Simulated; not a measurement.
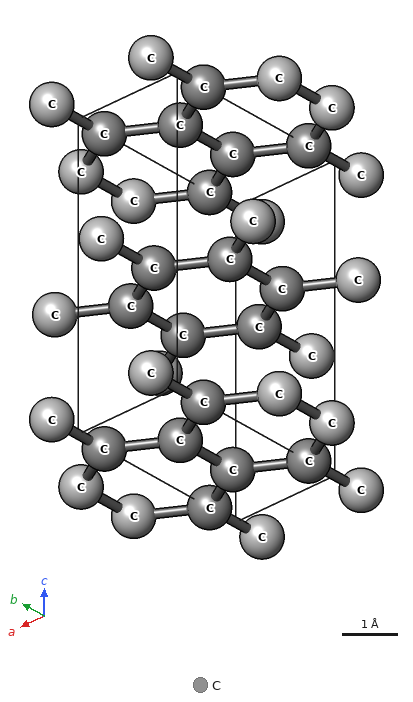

The input geometry (ball-and-stick view of the cell 4 times as large as that of the calculation, set on its symmetry axes, seen at an oblique angle; neighbours outside the cell are drawn fainter). Near neighbours in the crystal (not all of them lie inside the picture): C has 3 C at 1.42 Å.

**Geometry relaxation of C (part 1 of 2)**

The run: geometry relaxation of C (2 atoms in the cell). Method and program: DFT PBE+D3(BJ), scalar-relativistic, plane waves, PAW, PAW set soft_1, no spin polarisation.

The structure derives from an entry of the Crystallography Open Database.

The input:
```yaml
crystal:
  lattice:
    - [0.0, 2.127, 3.348]
    - [1.228, 0.0, 3.348]
    - [1.228, 2.127, 0.0]
  atoms:
    - { symbol: C, position: [0.16667, 0.83333, 0.16667] }
    - { symbol: C, position: [0.83333, 0.16667, 0.83333] }
basis:
  ecutwfc: 520.0
kpoints:
  mp_grid: { grid: [14, 14, 14] }
hamiltonian:
  xc: pbe
  pseudopotentials: { kind: paw, paw: { folder: soft_1 } }
  dispersion: d3bj
scf:
  occupations: { method: gaussian, width: 0.02 }
output:
  forces: true
  stress: true
  eigenvalues: true
  write_density: true
  write_potential: true
  elf: true
  volumetric_format: npy
relax:
  adjacent_minimum: "off"
  f_tol: 0.005
  max_steps: 80
  cell: { stress_tol: 0.05 }
```

Hardware: 4 threads of Arm Neoverse V2, 24 GiB of memory available, shared host.

Command:
```bash
dft run input.yaml --threads 4 --pin off --max-ram 8192MiB --backend cpu --events-out ev --progress --plain --runs-dir out
```

Output:
```
Engine: dft, aarch64-unknown-linux-gnu
Pseudopotentials: kind: paw
Pseudopotential: C, paw, valence charge 4, recommended cutoff 420 eV (normal), [file]
Functional definition: PBE
  parameter kappa = 0.804
  parameter beta = 0.06672455060314922
  exchange = pbe_x(kappa = kappa, mu = beta*pi^2/3)
  correlation = pbe_c(beta = beta)
Crystal: 2 atoms, lattice volume = 17.490 Å³
Basis set: ecut = 520 eV, 499 PW (Γ), exchange–correlation on 60×54×40 points (8 copies of the dense FFT grid, shifted against one another)
Bands: 8, of which v1, the nominal top of the filled ones, is band 4 counted from 1 (3 counted from 0)
Symmetry: 8 space group operations
Space group: Fmmm (ITA 69), of the structure as read, at distance tolerance 2.6e-5 Å
k-points: 428 of 2744
Non-local potential: C, projectors of the file, l = 0: 2, l = 1: 2, l = 2: 1
PAW form: soft (Blöchl's): semilocal exchange-correlation on the pseudo side does not see the compensation charge
PAW one-centre angular grid: C, 110 points (default); XC on 64 Gauss nodes
Initial density: superposition of atomic densities (chi_scale 0.1, normalization cell)
Initial wavefunctions: pseudopotential atomic-orbital guess
Functional: x = pbe(κ = 0.804, μ = 0.2195149727645171), c = pbe(β = 0.06672455060314922)
SCF iter   1: F=—  HF=-503.276544 eV  |F-HF|=—  |Δ(HF+E_count)|=         —  Δρ=1.31e-1  dr2=2.60e0  ethr=3.10e-3  ⟨swp⟩=4.8  Hψ=23390  notcnv=0
preconditioner: auto → none  [insulator: Δε(μ)=0.512 eV  Ē_g=19.317 eV  σ=0.020 eV  W_gap=1.00  n_scr=2 (ndim 8)  ℏωp=25.1 eV  f_vac=0.000  D(μ)=0.00/eV (n_scr^D=0)  ε∞_Penn≈2.7]
SCF iter   2: F=—  HF=-502.329773 eV  |F-HF|=—  |Δ(HF+E_count)|=   9.47e-1  Δρ=5.51e-2  dr2=4.38e-1  ethr=3.10e-3  ⟨swp⟩=2.5  Hψ=10090  notcnv=0
SCF iter   3: F=—  HF=-502.167369 eV  |F-HF|=—  |Δ(HF+E_count)|=   1.62e-1  Δρ=4.34e-3  dr2=1.23e-3  ethr=3.10e-3  ⟨swp⟩=2.6  Hψ=8160  notcnv=0
SCF iter   4: F=—  HF=-502.168525 eV  |F-HF|=—  |Δ(HF+E_count)|=   1.16e-3  Δρ=3.07e-4  dr2=2.48e-5  ethr=1.54e-5  ⟨swp⟩=2.4  Hψ=8553  notcnv=0
SCF iter   5: F=—  HF=-502.168527 eV  |F-HF|=—  |Δ(HF+E_count)|=   1.76e-6  Δρ=6.99e-5  dr2=5.64e-7  ethr=3.10e-7  ⟨swp⟩=2.7  Hψ=5128  notcnv=0
SCF iter   6: F=-502.168528 eV  HF=-502.168528 eV  |F-HF|=4.79e-10  |Δ(HF+E_count)|=   8.00e-7  Δρ=2.09e-6  dr2=3.13e-10  ethr=1.25e-9  ⟨swp⟩=9.7  Hψ=24567  notcnv=0
SCF 1 converged in 6 iterations: F = -502.168528 eV  dr2 = 3.13e-10
  greatest PAW one-centre occupation: 0.676 electrons in one spin orbital (limit 2), on the C atom at site 1 (counted from 0), in its partial waves of l = 0
relax step   1: F+E_penalty+E_count = -502.16852769 eV  Δ(F+E_penalty+E_count) = +0.000e0 eV  max|allowed force component| = 3.096e-2 eV/Å  Δτ_max = 0.0000 Å  P = +3.382 GPa  Ω = 17.490 Å³  (6 SCF iters, dr2 threshold 1.00e-7 eV, accepted)
Crystal: 2 atoms, lattice volume = 17.752 Å³
Initial density: handed on by an earlier stage of this run
Initial wavefunctions: those handed on with the density
iter 1 solved again at ethr=2.33e-5 eV; its pass at ethr=3.10e-3 eV (dr2=1.87e-3 eV) is discarded
SCF iter   1: F=—  HF=-502.171375 eV  |F-HF|=—  |Δ(HF+E_count)|=         —  Δρ=2.65e-3  dr2=1.72e-3  ethr=2.33e-5  ⟨swp⟩=1.0  Hψ=31061  notcnv=0
preconditioner: auto → none  [insulator: Δε(μ)=0.388 eV  Ē_g=18.396 eV  σ=0.020 eV  W_gap=1.00  n_scr=2 (ndim 8)  ℏωp=24.9 eV  f_vac=0.010  D(μ)=0.00/eV (n_scr^D=0)  ε∞_Penn≈2.8]
SCF iter   2: F=—  HF=-502.170723 eV  |F-HF|=—  |Δ(HF+E_count)|=   6.52e-4  Δρ=7.51e-4  dr2=1.20e-4  ethr=2.14e-5  ⟨swp⟩=3.0  Hψ=6666  notcnv=0
SCF iter   3: F=—  HF=-502.170685 eV  |F-HF|=—  |Δ(HF+E_count)|=   3.80e-5  Δρ=1.58e-4  dr2=1.70e-6  ethr=1.50e-6  ⟨swp⟩=2.8  Hψ=5178  notcnv=0
iter 4 did not close the SCF: its close was put off for the readings that it lacked (scf_convergence_deferred on its scf_iter line)
SCF iter   4: F=-502.170687 eV  HF=-502.170687 eV  |F-HF|=3.17e-9  |Δ(HF+E_count)|=   1.32e-6  Δρ=7.82e-6  dr2=6.86e-9  ethr=2.13e-8  ⟨swp⟩=2.8  Hψ=5170  notcnv=0
iter 5 did not close the SCF: its close was put off for the readings that it lacked (scf_convergence_deferred on its scf_iter line)
SCF iter   5: F=-502.170687 eV  HF=-502.170687 eV  |F-HF|=1.66e-10  |Δ(HF+E_count)|=   3.79e-9  Δρ=1.24e-6  dr2=1.19e-10  ethr=8.57e-11  ⟨swp⟩=2.7  Hψ=4945  notcnv=0
SCF iter   6: F=-502.170687 eV  HF=-502.170687 eV  |F-HF|=1.99e-12  |Δ(HF+E_count)|=  1.97e-10  Δρ=9.49e-8  dr2=1.34e-12  ethr=1.49e-12  ⟨swp⟩=4.6  Hψ=15149  notcnv=0
SCF 2 converged in 6 iterations: F = -502.170687 eV  dr2 = 1.34e-12
  greatest PAW one-centre occupation: 0.674 electrons in one spin orbital (limit 2), on the C atom at site 1 (counted from 0), in its partial waves of l = 0
relax step   2: F+E_penalty+E_count = -502.17068665 eV  Δ(F+E_penalty+E_count) = -2.159e-3 eV  max|allowed force component| = 1.417e-2 eV/Å  Δτ_max = 0.0002 Å  P = +0.986 GPa  Ω = 17.752 Å³  energy of the carried Pulay correction = -1.284e-5 eV  (6 SCF iters, dr2 threshold 2.00e-7 eV, accepted)
Crystal: 2 atoms, lattice volume = 17.896 Å³
iter 1 solved again at ethr=6.03e-6 eV; its pass at ethr=3.10e-3 eV (dr2=4.82e-4 eV) is discarded
SCF iter   1: F=—  HF=-502.171107 eV  |F-HF|=—  |Δ(HF+E_count)|=         —  Δρ=1.30e-3  dr2=4.28e-4  ethr=6.03e-6  ⟨swp⟩=2.0  Hψ=32225  notcnv=0
preconditioner: auto → none  [insulator: Δε(μ)=0.415 eV  Ē_g=18.358 eV  σ=0.020 eV  W_gap=1.00  n_scr=2 (ndim 8)  ℏωp=24.8 eV  f_vac=0.012  D(μ)=0.00/eV (n_scr^D=0)  ε∞_Penn≈2.8]
SCF iter   2: F=—  HF=-502.170946 eV  |F-HF|=—  |Δ(HF+E_count)|=   1.61e-4  Δρ=3.83e-4  dr2=3.17e-5  ethr=5.34e-6  ⟨swp⟩=2.3  Hψ=5053  notcnv=0
SCF iter   3: F=—  HF=-502.170933 eV  |F-HF|=—  |Δ(HF+E_count)|=   1.30e-5  Δρ=8.62e-5  dr2=5.05e-7  ethr=3.96e-7  ⟨swp⟩=2.8  Hψ=5174  notcnv=0
iter 4 did not close the SCF: its close was put off for the readings that it lacked (scf_convergence_deferred on its scf_iter line)
SCF iter   4: F=-502.170933 eV  HF=-502.170933 eV  |F-HF|=1.42e-9  |Δ(HF+E_count)|=   3.98e-7  Δρ=2.50e-6  dr2=5.33e-10  ethr=6.31e-9  ⟨swp⟩=2.8  Hψ=4993  notcnv=0
iter 5 did not close the SCF: its close was put off for the readings that it lacked (scf_convergence_deferred on its scf_iter line)
SCF iter   5: F=-502.170933 eV  HF=-502.170933 eV  |F-HF|=2.60e-11  |Δ(HF+E_count)|=   1.51e-9  Δρ=3.91e-7  dr2=9.83e-12  ethr=6.66e-12  ⟨swp⟩=2.2  Hψ=5201  notcnv=0
SCF iter   6: F=-502.170933 eV  HF=-502.170933 eV  |F-HF|=5.68e-14  |Δ(HF+E_count)|=  2.96e-11  Δρ=2.04e-8  dr2=5.34e-14  ethr=1.00e-12  ⟨swp⟩=4.4  Hψ=13988  notcnv=0
SCF 3 converged in 6 iterations: F = -502.170933 eV  dr2 = 5.34e-14
  greatest PAW one-centre occupation: 0.673 electrons in one spin orbital (limit 2), on the C atom at site 1 (counted from 0), in its partial waves of l = 0
relax step   3: F+E_penalty+E_count = -502.17093328 eV  Δ(F+E_penalty+E_count) = -2.466e-4 eV  max|allowed force component| = 2.030e-3 eV/Å  Δτ_max = 0.0001 Å  P = +0.006 GPa  Ω = 17.896 Å³  energy of the carried Pulay correction = -1.979e-5 eV  (6 SCF iters, dr2 threshold 2.00e-7 eV, accepted)
Initial wavefunctions: pseudopotential atomic-orbital guess (no wavefunctions were taken with the density)
iter 1 solved again at ethr=7.64e-8 eV; its pass at ethr=3.10e-3 eV (dr2=6.11e-6 eV) is discarded
SCF iter   1: F=—  HF=-502.170954 eV  |F-HF|=—  |Δ(HF+E_count)|=         —  Δρ=1.15e-5  dr2=1.90e-9  ethr=7.64e-8  ⟨swp⟩=3.4  Hψ=33540  notcnv=0
preconditioner: auto → none  [insulator: Δε(μ)=0.416 eV  Ē_g=18.368 eV  σ=0.020 eV  W_gap=1.00  n_scr=2 (ndim 8)  ℏωp=24.8 eV  f_vac=0.007  D(μ)=0.00/eV (n_scr^D=0)  ε∞_Penn≈2.8]
SCF iter   2: F=—  HF=-502.170949 eV  |F-HF|=—  |Δ(HF+E_count)|=   5.48e-6  Δρ=5.79e-6  dr2=4.73e-10  ethr=2.38e-11  ⟨swp⟩=2.6  Hψ=5527  notcnv=0
iter 3 did not close the SCF: its close was put off for the readings that it lacked (scf_convergence_deferred on its scf_iter line)
SCF iter   3: F=-502.170949 eV  HF=-502.170949 eV  |F-HF|=7.90e-12  |Δ(HF+E_count)|=   1.03e-8  Δρ=3.06e-7  dr2=8.06e-12  ethr=5.92e-12  ⟨swp⟩=2.0  Hψ=5136  notcnv=0
iter 4 did not close the SCF: its close was put off for the readings that it lacked (scf_convergence_deferred on its scf_iter line)
SCF iter   4: F=-502.170949 eV  HF=-502.170949 eV  |F-HF|=2.84e-13  |Δ(HF+E_count)|=  9.38e-12  Δρ=8.66e-8  dr2=9.15e-13  ethr=1.00e-12  ⟨swp⟩=1.0  Hψ=3425  notcnv=0
iter 5 did not close the SCF: its close was put off for the readings that it lacked (scf_convergence_deferred on its scf_iter line)
SCF iter   5: F=-502.170949 eV  HF=-502.170949 eV  |F-HF|=5.68e-14  |Δ(HF+E_count)|=  7.39e-13  Δρ=5.51e-9  dr2=3.97e-15  ethr=1.00e-12  ⟨swp⟩=1.0  Hψ=3424  notcnv=0
iter 6 did not close the SCF: its close was put off for the readings that it lacked (scf_convergence_deferred on its scf_iter line)
SCF iter   6: F=-502.170949 eV  HF=-502.170949 eV  |F-HF|=0.00e0  |Δ(HF+E_count)|=  1.71e-13  Δρ=2.38e-9  dr2=7.41e-16  ethr=1.00e-12  ⟨swp⟩=1.0  Hψ=3424  notcnv=0
SCF iter   7: F=-502.170949 eV  HF=-502.170949 eV  |F-HF|=1.14e-13  |Δ(HF+E_count)|=    0.00e0  Δρ=9.15e-10  dr2=1.28e-16  ethr=1.00e-12  ⟨swp⟩=2.2  Hψ=9913  notcnv=0
SCF 4 converged in 7 iterations: F = -502.170949 eV  dr2 = 1.28e-16
relax step   4: F+E_penalty+E_count = -502.17094881 eV  Δ(F+E_penalty+E_count) = -1.554e-5 eV  max|allowed force component| = 2.031e-3 eV/Å  Δτ_max = 0.0000 Å  P = +0.004 GPa  Ω = 17.896 Å³  stress off target by 3.83e-2 GPa  SCF on the basis re-selected at this cell (its energy is not comparable with the rows above)  (7 SCF iters)
```

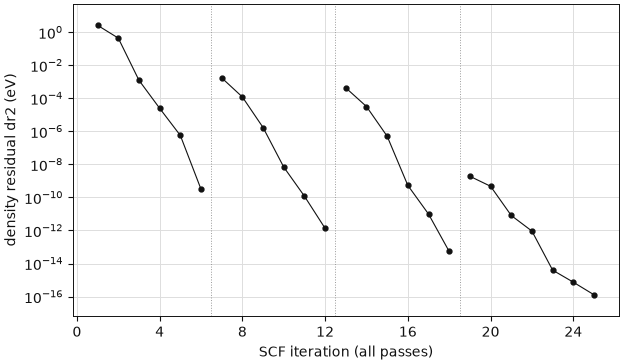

Convergence of the self-consistent field: density residual dr2 against the SCF iteration. The dotted lines part the SCF passes of the relaxation: geometry steps, rejected trials and re-solves on a re-selected basis. The passes take 6, 6, 6 and 7 iterations.

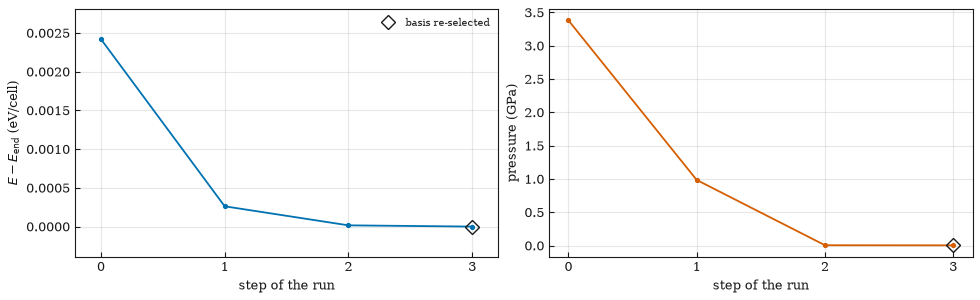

Progress of the relaxation, step by step (the first geometry is step 0 here and step 1 in the log).
